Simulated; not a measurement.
# InSe: electron bands, by element

A single layer of InSe with a hexagonal cell, 5.5 Å from its lowest to its highest nuclei, with a = 4.000 Å in the plane. Calculated with the PBE functional and spin–orbit coupling (a plane-wave cutoff of 420 eV and 12 × 12 × 1 k-points). The size of the dots shows how much of each state lies on each element, as shares of the weight projected on atoms.

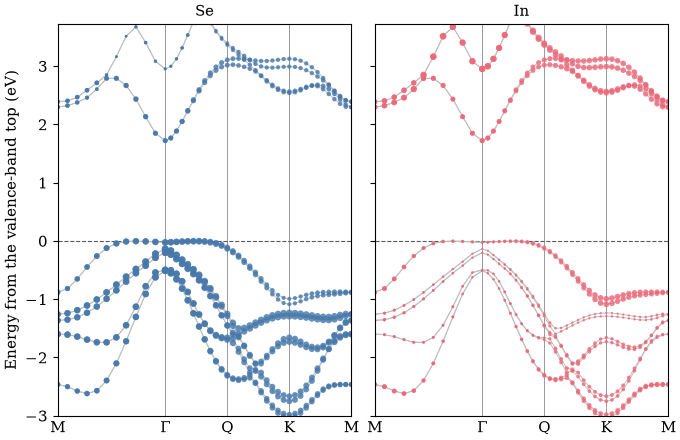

At the valence-band top, between Q and Γ (about 45 % of the way from Q), 78 % of the weight lies on Se and 22 % on In. At the conduction-band bottom, at Γ, 51 % of the weight lies on In and 49 % on Se. On the lines shown, the highest filled state is between Q and Γ (about 45 % of the way from Q), the lowest empty one at Γ. The gap between them is 1.72 eV and indirect; the smallest vertical gap is 1.75 eV, at Γ. Another maximum, between Γ and M (about 27 % of the way from Γ), lies only 5 meV lower. PBE as a rule gives too small a gap, so the measured one is probably larger.

Cost of the run (SCF and bands, PBE, spin-orbit, InSe, 4 atoms, k-mesh 12×12×1, cutoff 420 eV): 3.6 min of wall time on 4 threads of Arm Neoverse V1, shared host.
